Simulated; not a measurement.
**Single-point calculation, with input and output: Ge2H5F**

The run: single-point calculation of Ge2H5F, multiplicity 3, SMILES [F][GeH2][GeH3]. Method and program: UKS PBE/aug-cc-pVDZ.

Some settings of this run were made unusual or wrong on purpose. The geometry comes from this level: PBE0-D4/def2-TZVP. Figures and captions count atoms from 1; the log counts them from 0 in places.

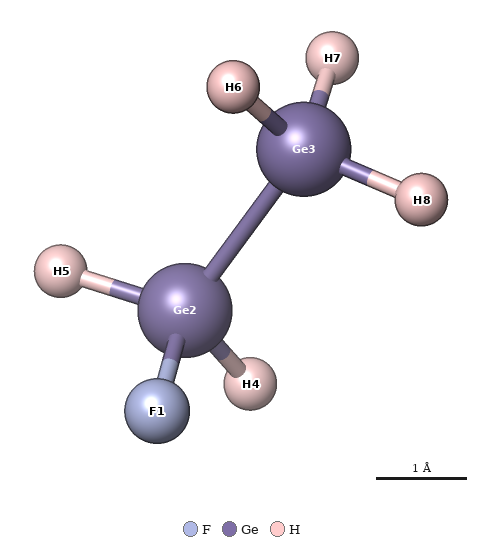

*The input geometry (ball-and-stick view, seen at an oblique angle; atoms are numbered from 1 in the order of the input). Sticks mark near contacts.*

Bond lengths as drawn: F–Ge 1.75 Å, Ge–Ge 2.42 Å and Ge–H 1.53 to 1.54 Å.

Input file
```yaml
crystal:
  periodic: [false, false, false]
  atoms:
    - {symbol: F, position_ang: [-1.946315, 1.164451, -0.521584]}
    - {symbol: Ge, position_ang: [-0.399940, 0.498761, -0.998600]}
    - {symbol: Ge, position_ang: [0.529394, -0.564590, 0.971939]}
    - {symbol: H, position_ang: [-0.709970, -0.475314, -2.148961]}
    - {symbol: H, position_ang: [0.420918, 1.695247, -1.511311]}
    - {symbol: H, position_ang: [0.723821, 0.477555, 2.080966]}
    - {symbol: H, position_ang: [1.890307, -1.182711, 0.613160]}
    - {symbol: H, position_ang: [-0.416014, -1.670497, 1.458692]}
basis:
  gaussian: {orbitals: aug-cc-pVDZ, final_grid: {core_spheres: 1, valence_spheres: 1, degree: 1}}
magnetization: {spin_polarized: true, initial_magnetization: 2}
hamiltonian: {xc: {name: PBE}}
output: {forces: true}
```

Run on 4 threads of Arm Neoverse V2, 23 GiB of memory available, shared host.

Run as:
```bash
dft run in.yaml --threads 4 --pin off --events-out ev --progress --plain --max-ram 10444MiB
```

The program's output
```
Functional definition: PBE
  name "PBE"
  cite "Perdew, Burke & Ernzerhof, Phys. Rev. Lett. 77, 3865 (1996) doi:10.1103/PhysRevLett.77.3865"
  parent pbe
  parameter kappa = 0.804
  parameter beta = 0.06672455060314922
  exchange = pbe_x(kappa = kappa, mu = beta*pi^2/3)
  correlation = pbe_c(beta = beta)
1402 factors; their error is unknown
mean field evaluation 1: about -115805.8991 eV, gradient 2.7e1 eV
mean field evaluation 2: about -115763.5251 eV, gradient 1.0e2 eV
mean field evaluation 4: about -115807.4682 eV, gradient 1.6e1 eV
mean field evaluation 8: about -115759.3234 eV, gradient 1.2e2 eV
mean field evaluation 16: about -115848.6446 eV, gradient 6.1e1 eV
mean field evaluation 32: about -115817.5677 eV, gradient 6.6e1 eV
mean field evaluation 64: about -115884.3356 eV, gradient 9.4e0 eV
mean field evaluation 96: about -115850.0346 eV, gradient 2.5e1 eV
mean field evaluation 128: about -115800.9889 eV, gradient 9.1e1 eV
mean field evaluation 160: about -115850.4863 eV, gradient 7.7e1 eV
mean field evaluation 192: about -115883.6881 eV, gradient 1.5e1 eV
mean field evaluation 224: about -115876.6286 eV, gradient 1.4e1 eV
mean field evaluation 256: about -115884.8467 eV, gradient 2.4e-1 eV
mean field evaluation 288: about -115882.2613 eV, gradient 1.8e1 eV
mean field evaluation 320: about -115884.6298 eV, gradient 2.7e0 eV
mean field evaluation 352: about -115872.0113 eV, gradient 2.6e1 eV
a density is far from that of the atoms, so the factors are made again for it
1785 factors; integrals over basis functions are off by at most 7.1e-5 eV
mean field evaluation 384: about -115759.3601 eV, gradient 1.2e2 eV
mean field evaluation 416: about -115708.4996 eV, gradient 7.0e1 eV
mean field evaluation 448: about -115884.7494 eV, gradient 2.3e-5 eV
mean field evaluation 480: about -115884.8086 eV, gradient 4.3e-4 eV
mean field evaluation 512: about -115340.8922 eV, gradient 2.2e2 eV
mean field evaluation 544: about -115866.2202 eV, gradient 3.8e1 eV
mean field evaluation 576: about -115884.7539 eV, gradient 3.2e0 eV
mean field evaluation 608: about -115883.7488 eV, gradient 5.8e0 eV
mean field evaluation 640: about -115831.2490 eV, gradient 1.2e2 eV
mean field evaluation 672: about -115884.2643 eV, gradient 7.1e0 eV
mean field evaluation 704: about -115871.3638 eV, gradient 3.1e1 eV
mean field evaluation 736: about -115878.6178 eV, gradient 8.8e0 eV
mean field -115884.84176335 eV, -4258.6893852363 hartree, gradient 5.3e-6 eV, S^2 2.854216; 21 other end points of the search recorded, 0 dependent functions left out
the calculation of the forces begins
reference -115884.84178396 eV, -4258.6893859934 hartree; 40, 38 occupied and 100, 102 virtual orbitals, 1785 factors
Total energy: -115884.84178396 eV, -4258.6893859934 hartree
Atom 0 at    -1.946315     1.164451    -0.521584 Å, force   -11.518841     2.199405    13.364336 eV/Å
Atom 1 at    -0.399940     0.498761    -0.998600 Å, force    39.295632   -18.943894    -5.830306 eV/Å
Atom 2 at     0.529394    -0.564590     0.971939 Å, force   -25.967021    14.578686    -1.756563 eV/Å
Atom 3 at    -0.709970    -0.475314    -2.148961 Å, force    -5.351493     3.565811   -10.377244 eV/Å
Atom 4 at     0.420918     1.695247    -1.511311 Å, force    -3.599327     6.906119    -9.430696 eV/Å
Atom 5 at     0.723821     0.477555     2.080966 Å, force    -0.667929    -3.927400    12.289901 eV/Å
Atom 6 at     1.890307    -1.182711     0.613160 Å, force     7.834871    -1.136535   -10.889630 eV/Å
Atom 7 at    -0.416014    -1.670497     1.458692 Å, force    -0.025894    -3.242192    12.630203 eV/Å
Dipole moment:    -0.059455     0.127101    -0.299339 e Å
```

Outcome

| quantity | value |
| --- | --- |
| outcome | converged |
| total energy | −115884.8418 eV |
| ⟨S²⟩ | 2.854 |
| SCF solution under orbital rotations | stable |
| largest force (length of the vector) | 44.011 eV/Å |
| dipole moment | 1.59 D |
| wall time | 58 s (CPU time 3.4 min) |
| peak memory | 0.5 GiB |

What went wrong

This input holds a deliberate fault: grid. The program still converged, but the numbers can't be taken as results for the intended system. ⟨S²⟩ is 2.85 against 2.00 for a pure state: the solution is spin-contaminated.
